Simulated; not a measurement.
# Charge state −2 of O_i (6-fold void) in ZrO2 (P2_1/c)

One charge state (−2) of a self-interstitial in ZrO2 (P2_1/c), run in a cell of 96 host atoms with 1 O put in.

Calculated with an electronic-structure code; plane-wave PAW DFT, r2SCAN; relaxation and single points of a defect supercell at fixed charge in a uniform background.

## (1) Set-up

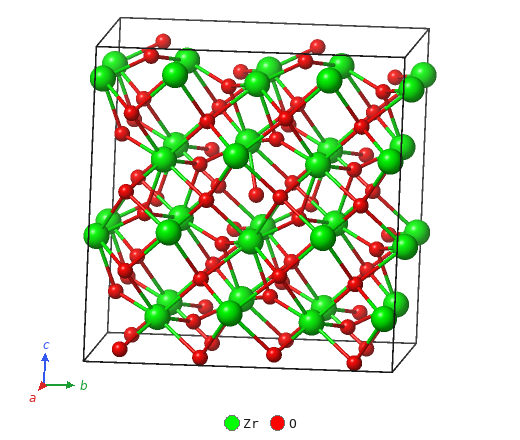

The starting structure, seen slightly off an axis (zirconium green, oxygen red). Some periodic images of atoms are drawn too.

The cell holds 97 atoms: 32 Zr and 65 O. Its edges and angles: a = 10.304 Å, b = 10.454 Å, c = 10.658 Å, α = 90.0°, β = 99.4°, γ = 90.0°. It derives from ZrO2 (space group P2_1/c). Nearest the centre at fractional (0.435, 0.018, 0.234): O97 at 0.00 Å, Zr25 at 2.03 Å, O54 at 2.03 Å, O36 at 2.03 Å, O9 at 2.03 Å, O35 at 2.17 Å, O53 at 2.21 Å, O32 at 2.62 Å. The cell carries charge −2.

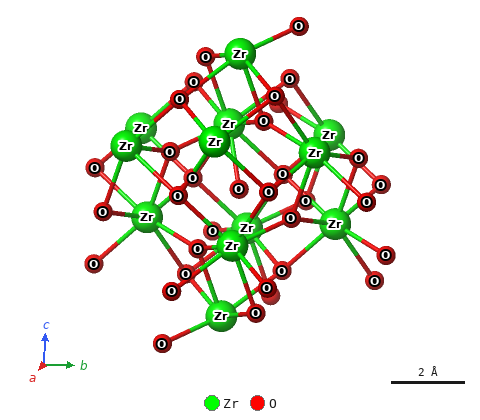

The atoms within 5 Å of the centre.

Screening for the image-charge correction: ε∞ = principal values (4.99, 5.46, 5.48), ε0 = principal values (17.55, 22.75, 24.92), computed on the host (DFPT, PBEsol, on the r2SCAN cell), and a cell off the functional's own equilibrium shifts the ionic part.

The cell's shortest repeat is 10.3 Å.

## (2) Relaxation, r2SCAN

Each atom starts 0.05 Å or so off its site in a random direction. Forces are taken at one point at (¼, ¼, ¼). The cell holds 2 electrons more than the neutral one, with a uniform background that keeps it neutral on the whole.

The input, qm2.relax/input.yaml:

```yaml
crystal:
  lattice:
    - [10.30448712, 0.0, 0.00352834]
    - [0.0, 10.45403705, 0.0]
    - [-1.74354127, 0.0, 10.51483505]
  atoms:
    - { symbol: Zr, position: [0.36192815, 0.47894413, 0.39512011] }
    - { symbol: Zr, position: [0.36192815, 0.27105587, 0.14512011] }
    - { symbol: Zr, position: [0.13807185, 0.22894413, 0.35487989] }
    - { symbol: Zr, position: [0.13807185, 0.02105587, 0.10487989] }
    - { symbol: O, position: [0.0346024, 0.08315554, 0.42201239] }
    - { symbol: O, position: [0.0346024, 0.16684446, 0.17201239] }
    - { symbol: O, position: [0.27519842, 0.12868602, 0.01104655] }
    - { symbol: O, position: [0.22480158, 0.37868602, 0.23895345] }
    - { symbol: O, position: [0.27519842, 0.12131398, 0.26104655] }
[... 1 atom line left out ...]
    - { symbol: O, position: [0.4653976, 0.33315554, 0.32798761] }
    - { symbol: O, position: [0.4653976, 0.41684446, 0.07798761] }
[... 4 atom lines left out ...]
    - { symbol: O, position: [0.0346024, 0.08315554, 0.92201239] }
[... 1 atom line left out ...]
    - { symbol: O, position: [0.27519842, 0.12868602, 0.51104655] }
[... 2 atom lines left out ...]
    - { symbol: O, position: [0.22480158, 0.37131398, 0.98895345] }
[... 2 atom lines left out ...]
    - { symbol: Zr, position: [0.36192815, 0.97894413, 0.39512011] }
    - { symbol: Zr, position: [0.36192815, 0.77105587, 0.14512011] }
    - { symbol: Zr, position: [0.13807185, 0.72894413, 0.35487989] }
[... 3 atom lines left out ...]
    - { symbol: O, position: [0.27519842, 0.62868602, 0.01104655] }
    - { symbol: O, position: [0.22480158, 0.87868602, 0.23895345] }
    - { symbol: O, position: [0.27519842, 0.62131398, 0.26104655] }
    - { symbol: O, position: [0.22480158, 0.87131398, 0.48895345] }
    - { symbol: O, position: [0.4653976, 0.83315554, 0.32798761] }
    - { symbol: O, position: [0.4653976, 0.91684446, 0.07798761] }
    - { symbol: Zr, position: [0.36192815, 0.97894413, 0.89512011] }
[... 8 atom lines left out ...]
    - { symbol: O, position: [0.22480158, 0.87131398, 0.98895345] }
    - { symbol: O, position: [0.4653976, 0.83315554, 0.82798761] }
    - { symbol: O, position: [0.4653976, 0.91684446, 0.57798761] }
[... 2 atom lines left out ...]
    - { symbol: Zr, position: [0.63807185, 0.22894413, 0.35487989] }
    - { symbol: Zr, position: [0.63807185, 0.02105587, 0.10487989] }
    - { symbol: O, position: [0.5346024, 0.08315554, 0.42201239] }
    - { symbol: O, position: [0.5346024, 0.16684446, 0.17201239] }
    - { symbol: O, position: [0.77519842, 0.12868602, 0.01104655] }
    - { symbol: O, position: [0.72480158, 0.37868602, 0.23895345] }
    - { symbol: O, position: [0.77519842, 0.12131398, 0.26104655] }
[... 6 atom lines left out ...]
    - { symbol: Zr, position: [0.63807185, 0.02105587, 0.60487989] }
    - { symbol: O, position: [0.5346024, 0.08315554, 0.92201239] }
    - { symbol: O, position: [0.5346024, 0.16684446, 0.67201239] }
    - { symbol: O, position: [0.77519842, 0.12868602, 0.51104655] }
[... 5 atom lines left out ...]
    - { symbol: Zr, position: [0.86192815, 0.97894413, 0.39512011] }
[... 1 atom line left out ...]
    - { symbol: Zr, position: [0.63807185, 0.72894413, 0.35487989] }
[... 2 atom lines left out ...]
    - { symbol: O, position: [0.5346024, 0.66684446, 0.17201239] }
[... 1 atom line left out ...]
    - { symbol: O, position: [0.72480158, 0.87868602, 0.23895345] }
[... 1 atom line left out ...]
    - { symbol: O, position: [0.72480158, 0.87131398, 0.48895345] }
[... 1 atom line left out ...]
    - { symbol: O, position: [0.9653976, 0.91684446, 0.07798761] }
[... 9 atom lines left out ...]
    - { symbol: O, position: [0.72480158, 0.87131398, 0.98895345] }
[... 2 atom lines left out ...]
    - { symbol: O, position: [0.435378, 0.017799, 0.233722] }
  host:
    repeats: [2, 2, 2]
    atoms:
      - { symbol: Zr, position: [0.7238563, 0.95788826, 0.79024022] }
      - { symbol: Zr, position: [0.7238563, 0.54211174, 0.29024022] }
      # ... 10 more atoms of the perfect host
total_charge: -2
basis:
  ecutwfc: 500
  xc_grid: 2
hamiltonian:
  xc: r2scan
  pseudopotentials: { kind: paw, paw: { folder: soft_1 } }
kpoints:
  mp_grid: { grid: [1, 1, 1], shift: [0.25, 0.25, 0.25] }
scf:
  occupations: { method: fixed }
  max_iter: 80
output:
  forces: true
  charged_corrections:
    epsilon: [[5.41, 0.0, 0.17], [0.0, 5.46, 0.0], [0.17, 0.0, 5.06]]
    static_epsilon: [[24.57, 0.0, 1.56], [0.0, 22.75, 0.0], [1.56, 0.0, 17.9]]
    defect_position: [0.435378, 0.017799, 0.233722]
relax:
  f_tol: 0.02
  max_steps: 80
  random_displacement: { amplitude: 0.05, seed: 7791 }
checkpoint:
  write: "../qm2.relax.run"
  compress: false
  write_wavefunctions: true
  write_every: 100000
```

The run is started by

```
$ dft run input.yaml --threads 6 --pin off --max-ram 37683MiB --backend cuda --events-out ev --progress --plain --runs-dir out
```

Numbers of over 12 decimals in the logs are rounded to 6 here.

The log of the run:

```text
[... repeated set-up lines and file paths are left out, and long positions are rounded to six places ...]
Engine: dft, x86_64-unknown-linux-gnu
Pseudopotentials: kind: paw
Pseudopotential: Zr, paw, valence charge 12, recommended cutoff 500 eV (meta_gga), soft_1/Zr.paw
Pseudopotential: O, paw, valence charge 6, recommended cutoff 500 eV (meta_gga), soft_1/O.paw
Functional definition: r2SCAN
  parameter k0 = 0.174
  parameter k1 = 0.065
  parameter a1 = 4.9479
  exchange = r2scan_x(k0 = k0, k1 = k1, a1 = a1)
  correlation = r2scan_c
device memory: the entry about to start is reckoned to put 6.4 GiB on a device that reports 72.1 GiB free
GPU FFT provider: cuFFT
GPU libraries: cuBLAS 13.8.2, cuFFT 12.4.0, cuSOLVER 12.3.4
Crystal: 97 atoms, lattice volume = 1132.759 Å³
Basis set: ecut = 500 eV, 28759 PW (Γ), exchange–correlation on 160×160×160 points (8 copies of the dense FFT grid, shifted against one another)
Bands: 485, of which v1, the nominal top of the filled ones, is band 388 counted from 1 (387 counted from 0)
Symmetry: 1 space group operations
k-points: 1
Non-local potential: Zr, projectors of the file, l = 0: 3, l = 1: 2, l = 2: 2, l = 3: 1
Non-local potential: O, projectors of the file, l = 0: 2, l = 1: 2, l = 2: 1
PAW form: soft (Blöchl's): semilocal exchange-correlation on the pseudo side does not see the compensation charge
PAW frozen core: Zr, regenerated for the run's functional (the file was generated under x = pbe(κ = 0.804, μ = 0.219515), c = pbe(β = 0.066725))
PAW frozen core: O, regenerated for the run's functional (the file was generated under x = pbe(κ = 0.804, μ = 0.219515), c = pbe(β = 0.066725))
PAW one-centre angular grid: Zr, 590 points (default); XC on 160 Gauss nodes
PAW one-centre angular grid: O, 302 points (default); XC on 160 Gauss nodes
Initial density: superposition of atomic densities (chi_scale 0.1, normalization cell, long waves kept (reshape's long-wave potential 0.29 eV rms))
Initial wavefunctions: pseudopotential atomic-orbital guess
GPU buffer pool allocated for 512000 grid points (all kernels)
GPU transforms: local potential: pruned to the plane-wave sphere, on 75×80×80; band sums: pruned to the plane-wave sphere, on 80×80×80
Functional: x = r2scan, c = r2scan; τ floored in thin density (d = 2e-4 eV/Å³)
SCF iter   1: F=—  HF=-171351.592371 eV  |F-HF|=—  |Δ(HF+E_count)|=         —  Δρ=6.63e-2  dr2=5.84e1  dr2_τ=8.54e0  ethr=3.10e-3  ⟨swp⟩=5.0  Hψ=1335  notcnv=0  defer=93
preconditioner: auto → Resta (q_TF=auto, 2.562 Å⁻¹)  ε∞=5.2  [insulator: Δε(μ)=0.145 eV  Ē_g=12.320 eV  n_scr=316 (ndim 8)  ℏωp=25.2 eV  f_vac=0.000  ε∞_Penn≈5.2]
SCF iter   2: F=—  HF=-171358.029604 eV  |F-HF|=—  |Δ(HF+E_count)|=    6.44e0  Δρ=5.13e-2  dr2=2.97e1  dr2_τ=2.90e0  ethr=3.10e-3  ⟨swp⟩=3.0  Hψ=788  notcnv=0  defer=92
SCF iter   3: F=—  HF=-171356.632647 eV  |F-HF|=—  |Δ(HF+E_count)|=    1.40e0  Δρ=3.41e-2  dr2=1.46e1  dr2_τ=1.50e0  ethr=3.10e-3  ⟨swp⟩=4.0  Hψ=732  notcnv=0  defer=91
SCF iter   4: F=—  HF=-171357.696860 eV  |F-HF|=—  |Δ(HF+E_count)|=    1.06e0  Δρ=1.70e-2  dr2=5.53e0  dr2_τ=2.55e-1  ethr=1.89e-3  ⟨swp⟩=3.0  Hψ=717  notcnv=0  defer=95
SCF iter   5: F=—  HF=-171357.141127 eV  |F-HF|=—  |Δ(HF+E_count)|=   5.56e-1  Δρ=6.32e-3  dr2=8.68e-1  dr2_τ=1.10e-2  ethr=7.13e-4  ⟨swp⟩=2.0  Hψ=716  notcnv=0  defer=95
SCF iter   6: F=—  HF=-171357.157132 eV  |F-HF|=—  |Δ(HF+E_count)|=   1.60e-2  Δρ=2.22e-2  dr2=1.04e1  dr2_τ=2.89e-1  ethr=1.12e-4  ⟨swp⟩=3.0  Hψ=720  notcnv=0  defer=95  recentre
SCF iter   7: F=—  HF=-171357.090982 eV  |F-HF|=—  |Δ(HF+E_count)|=   6.61e-2  Δρ=2.12e-3  dr2=9.38e-2  dr2_τ=2.80e-3  ethr=1.12e-4  ⟨swp⟩=3.0  Hψ=596  notcnv=0  defer=95
SCF iter   8: F=—  HF=-171357.090506 eV  |F-HF|=—  |Δ(HF+E_count)|=   4.76e-4  Δρ=2.11e-3  dr2=9.42e-2  dr2_τ=2.67e-3  ethr=1.21e-5  ⟨swp⟩=2.0  Hψ=520  notcnv=0  defer=95
SCF iter   9: F=—  HF=-171357.090135 eV  |F-HF|=—  |Δ(HF+E_count)|=   3.71e-4  Δρ=1.79e-3  dr2=6.62e-2  dr2_τ=1.82e-3  ethr=1.21e-5  ⟨swp⟩=2.0  Hψ=398  notcnv=0  defer=95
SCF iter  10: F=—  HF=-171357.088979 eV  |F-HF|=—  |Δ(HF+E_count)|=   1.16e-3  Δρ=1.29e-3  dr2=3.59e-2  dr2_τ=9.17e-4  ethr=8.54e-6  ⟨swp⟩=2.0  Hψ=398  notcnv=0  defer=90
SCF iter  11: F=—  HF=-171357.089561 eV  |F-HF|=—  |Δ(HF+E_count)|=   5.82e-4  Δρ=1.11e-3  dr2=2.59e-2  dr2_τ=6.86e-4  ethr=4.63e-6  ⟨swp⟩=2.0  Hψ=396  notcnv=0  defer=90
SCF iter  12: F=—  HF=-171357.089937 eV  |F-HF|=—  |Δ(HF+E_count)|=   3.76e-4  Δρ=7.72e-4  dr2=1.28e-2  dr2_τ=3.25e-4  ethr=3.34e-6  ⟨swp⟩=2.0  Hψ=398  notcnv=0  defer=90
SCF iter  13: F=—  HF=-171357.090593 eV  |F-HF|=—  |Δ(HF+E_count)|=   6.56e-4  Δρ=2.97e-4  dr2=1.94e-3  dr2_τ=4.87e-5  ethr=1.64e-6  ⟨swp⟩=2.0  Hψ=398  notcnv=0  defer=91
SCF iter  14: F=—  HF=-171357.084616 eV  |F-HF|=—  |Δ(HF+E_count)|=   5.98e-3  Δρ=3.80e-5  dr2=1.74e-5  dr2_τ=1.55e-6  ethr=2.50e-7  ⟨swp⟩=2.0  Hψ=490  notcnv=0  defer=95
SCF iter  15: F=—  HF=-171357.084616 eV  |F-HF|=—  |Δ(HF+E_count)|=   2.06e-7  Δρ=2.89e-5  dr2=1.67e-5  dr2_τ=5.56e-7  ethr=1.29e-9  ⟨swp⟩=5.0  Hψ=1465  notcnv=0
SCF iter  16: F=—  HF=-171357.084616 eV  |F-HF|=—  |Δ(HF+E_count)|=   4.44e-8  Δρ=2.63e-5  dr2=1.39e-5  dr2_τ=4.00e-7  ethr=2.15e-9  ⟨swp⟩=3.0  Hψ=592  notcnv=0  defer=95
SCF iter  17: F=-171357.084614 eV  HF=-171357.084615 eV  |F-HF|=1.12e-6  |Δ(HF+E_count)|=   6.69e-7  Δρ=7.88e-6  dr2=1.26e-6  dr2_τ=1.90e-8  ethr=1.29e-9  ⟨swp⟩=2.0  Hψ=1275  notcnv=0
SCF 1 converged in 17 iterations: F = -171357.084614 eV  dr2 = 1.26e-6
  greatest PAW one-centre occupation: 1.005 electrons in one spin orbital (limit 2), on the Zr atom at site 24 (counted from 0), in its partial waves of l = 0
relax step   1: F+E_penalty+E_count = -171357.08461390 eV  Δ(F+E_penalty+E_count) = +0.000e0 eV  max|allowed force component| = 4.491e0 eV/Å  Δτ_max = 0.0000 Å  (17 SCF iters, dr2 threshold 1.00e-5 eV, accepted)
[... the SCF cycles and remarks between the steps are left out from here to the last step ...]
relax step   2: F+E_penalty+E_count = -171362.33917682 eV  Δ(F+E_penalty+E_count) = -5.255e0 eV  max|allowed force component| = 2.369e0 eV/Å  Δτ_max = 0.1949 Å  (7 SCF iters, dr2 threshold 1.00e-4 eV, accepted)
relax step   3: F+E_penalty+E_count = -171363.94038694 eV  Δ(F+E_penalty+E_count) = -1.601e0 eV  max|allowed force component| = 1.095e0 eV/Å  Δτ_max = 0.1950 Å  (6 SCF iters, dr2 threshold 1.00e-4 eV, accepted)
relax step   4: F+E_penalty+E_count = -171364.76048192 eV  Δ(F+E_penalty+E_count) = -8.201e-1 eV  max|allowed force component| = 8.625e-1 eV/Å  Δτ_max = 0.2000 Å  (6 SCF iters, dr2 threshold 1.00e-4 eV, accepted)
relax step   5: F+E_penalty+E_count = -171365.34411207 eV  Δ(F+E_penalty+E_count) = -5.836e-1 eV  max|allowed force component| = 6.876e-1 eV/Å  Δτ_max = 0.1958 Å  (6 SCF iters, dr2 threshold 1.00e-4 eV, accepted)
relax step   6: F+E_penalty+E_count = -171365.60718424 eV  Δ(F+E_penalty+E_count) = -2.631e-1 eV  max|allowed force component| = 1.892e-1 eV/Å  Δτ_max = 0.2000 Å  (7 SCF iters, dr2 threshold 1.00e-4 eV, accepted)
relax step   7: F+E_penalty+E_count = -171365.62690684 eV  Δ(F+E_penalty+E_count) = -1.972e-2 eV  max|allowed force component| = 7.053e-2 eV/Å  Δτ_max = 0.0669 Å  (6 SCF iters, dr2 threshold 2.71e-6 eV, accepted)
relax step   8: F+E_penalty+E_count = -171365.62820735 eV  Δ(F+E_penalty+E_count) = -1.301e-3 eV  max|allowed force component| = 6.008e-2 eV/Å  Δτ_max = 0.0252 Å  (7 SCF iters, accepted)
relax step   9: F+E_penalty+E_count = -171365.62956425 eV  Δ(F+E_penalty+E_count) = -1.357e-3 eV  max|allowed force component| = 9.028e-3 eV/Å  Δτ_max = 0.0076 Å  (6 SCF iters, dr2 threshold 5.02e-7 eV, accepted)
iter 1 solved again at ethr=4.33e-12 eV; its pass at ethr=3.10e-3 eV (dr2=3.36e-8 eV) is discarded
SCF iter   1: F=—  HF=-171365.629564 eV  |F-HF|=—  |Δ(HF+E_count)|=         —  Δρ=2.07e-6  dr2=3.43e-8  dr2_τ=4.27e-9  ethr=4.33e-12  ⟨swp⟩=2.0  Hψ=1567  notcnv=0  defer=93
SCF iter   2: F=-171365.629564 eV  HF=-171365.629564 eV  |F-HF|=6.26e-9  |Δ(HF+E_count)|=   6.02e-9  Δρ=1.00e-6  dr2=8.57e-9  dr2_τ=1.11e-9  ethr=4.33e-12  ⟨swp⟩=3.0  Hψ=1234  notcnv=0
SCF 10 converged in 2 iterations: F = -171365.629564 eV  dr2 = 8.57e-9
relax step  10: F+E_penalty+E_count = -171365.62956427 eV  Δ(F+E_penalty+E_count) = -1.630e-8 eV  max|allowed force component| = 9.028e-3 eV/Å  Δτ_max = 0.0000 Å  (2 SCF iters, accepted)
NSCF: frozen V_eff on 1 k-points
the band table was solved once a step of the walk had ended and its energy, with any forces and stress, was formed, with the checks that follow a solve (2527 applications of the Hamiltonian). They found nothing against the state; [...]
iter 1 solved again at ethr=1.14e-12 eV; its pass at ethr=3.10e-3 eV (dr2=8.85e-9 eV) is discarded
SCF iter   1: F=—  HF=-171365.629564 eV  |F-HF|=—  |Δ(HF+E_count)|=         —  Δρ=1.00e-6  dr2=8.58e-9  dr2_τ=1.11e-9  ethr=1.14e-12  ⟨swp⟩=2.0  Hψ=1733  notcnv=0
SCF iter   2: F=-171365.629564 eV  HF=-171365.629564 eV  |F-HF|=2.74e-9  |Δ(HF+E_count)|=   4.42e-9  Δρ=6.20e-7  dr2=3.67e-9  dr2_τ=2.67e-10  ethr=1.11e-12  ⟨swp⟩=2.0  Hψ=877  notcnv=0
SCF 11 converged in 2 iterations: F = -171365.629564 eV  dr2 = 3.67e-9
NSCF: frozen V_eff on 1 k-points
the band table was solved once a step of the walk had ended and its energy, with any forces and stress, was formed, with the checks that follow a solve (1781 applications of the Hamiltonian). They found nothing against the state; [...]
SCF converged after 2 iterations
Free energy (F): -171365.629564 eV
Harris-Foulkes:  -171365.629564 eV  (|F-HF|=2.74e-9)
Internal energy: -171365.629564 eV  (E = F + TS)
E sigma→0 (E₀):  -171365.629564 eV
Fermi energy:    10.508201 eV
--- Per-component energies (eV) ---
  E_band       = -3547.438091
  E_kinetic    = 21250.199229
  E_local      = -39858.484014  (includes V_loc(G=0)·N_el)
  E_nonlocal   = 5656.072668
  E_hartree    = 13901.459826
  E_xc         = -9479.197124
  E_vxc        = -13247.131498  (∫ρ·V_xc dr)
  E_paw        = -106088.718656  (= ΣΔE_a)
  E_vpaw       = -5960.165499  (= ΣTr[D̂ρ^β])
  E_aug_tail   = 0.017366  (compensation charges beyond the density's cutoff)
  E_vtau       = 809.134283  (kinetic-family band-sum trace: ∫τ·v_τ [+ j·A + Jᵃ·Aᵃ] dr)
  E_ewald      = -56739.630947
  E_core_change = -7.347912  (= ΣΔE_core)
  E_smearing   = -0.000000  (= −TS)
  E_closure    = 0.000000  (closes the sum)
  E_deformation_potential = -40.435071  (in the stress; not in F)
  Σ components = -171365.629564   (vs F -171365.629564, Δ=0.00e0)
--- Forces (eV/Å), atoms counted from 1 ---
  atom   1  Zr    -0.00634194     0.00160333     0.00128963
  atom   2  Zr    -0.00902901    -0.00021057    -0.00012933
  [... 6 atoms left out ...]
  atom   9  O      0.00181787    -0.00201526    -0.00175604
  [... 15 atoms left out ...]
  atom  25  Zr    -0.00136268     0.00173481     0.00394996
  atom  26  Zr     0.00024238     0.00217899    -0.00149670
  [... 5 atoms left out ...]
  atom  32  O      0.00532489    -0.00254603     0.00123939
  [... 2 atoms left out ...]
  atom  35  O     -0.00025747    -0.00176956    -0.00047806
  atom  36  O      0.00367872     0.00136686    -0.00012000
  [... 15 atoms left out ...]
  atom  52  Zr     0.00199486    -0.00415359    -0.00121131
  atom  53  O      0.00092079     0.00206426    -0.00067602
  atom  54  O      0.00354850    -0.00020491     0.00044741
  [... 42 atoms left out ...]
  atom  97  O     -0.00056564    -0.00216588     0.00035567
  max |Σ_I F_I| component: 1.92e-3 eV/Å
--- Charged-cell corrections in eV (Makov–Payne, q = -2.000 e, ε = [[24.570, 0.000, 1.560], [0.000, 22.750, 0.000], [1.560, 0.000, 17.900]]) ---
  F (periodic)     = -171365.629564  (uncorrected; the corrections below are reported, never added to it)
  E_corr1          = +0.361692  (monopole, q²α_M/2ε̄L, of the cell on which ε is isotropic)
  F Makov-Payne    = -171365.267872  (F + E_corr1; no measured alignment; for a localised charge, not one spread in a band: unchecked)
  no potential alignment in this run, which stands beside a crystal: run the host's input off dft write-host-input, and read the two finished runs by dft place-levels (neither reads a slab, a wire or a sheet, whose cell leaves a vacuum)
--- Band table (eV) ---
  k-point 0: bands = ["-39.0641", "-38.9855", "-38.9705", "-38.9587", [... 477 left out ...] "17.6053", "17.6173", "17.6412", "17.6935"]
--- Relaxed structure (10 steps of the walk, 10 accepted, 0 SCFs on fresh bases) ---
  F+E_penalty+E_count = -171365.62956427 eV   max|allowed force component| = 9.028e-3 eV/Å
  atoms:
    - { symbol: Zr, position: [0.361876, 0.479161, 0.394307] }
    - { symbol: Zr, position: [0.364099, 0.272142, 0.144135] }
    [... 6 atoms left out ...]
    - { symbol: O, position: [0.269436, 0.127529, 0.259111] }
    [... 15 atoms left out ...]
    - { symbol: Zr, position: [0.373146, 0.979157, 0.378929] }
    - { symbol: Zr, position: [0.375892, 0.780718, 0.148733] }
    [... 5 atoms left out ...]
    - { symbol: O, position: [0.218922, 0.876134, 0.236132] }
    [... 2 atoms left out ...]
    - { symbol: O, position: [0.455179, 0.801301, 0.352959] }
    - { symbol: O, position: [0.490937, 0.851038, 0.019270] }
    [... 15 atoms left out ...]
    - { symbol: Zr, position: [0.608645, 0.007276, 0.112479] }
    - { symbol: O, position: [0.540060, 0.089254, 0.422430] }
    - { symbol: O, position: [0.545648, 0.187123, 0.165892] }
    [... 42 atoms left out ...]
    - { symbol: O, position: [0.444073, -0.030293, 0.195925] }
```

Elapsed: 22 s, on 1 × NVIDIA H100 80GB HBM3 with 6 threads of AMD EPYC 7R13 (Zen 3), shared host; peak memory 2.2 GiB; 31 s of CPU time.

[end of part 1 of 2]

[Logs are printed without paths, hosts, clocks, repeated set-up lines and the standing remarks that a program may print on its own settings, such as how far it seeks lower states.]

[Hosts, paths, dates, database ids (printed as entryN), source tags and the programs' standing remarks are cut or masked in the printed files.]

[A defect's name tells the site on which it was built; relaxed atoms can leave that site.]

[For some hosts the program warned that the k-mesh of the response run may be too coarse for force constants and the static dielectric constant; such warnings are not shown here.]
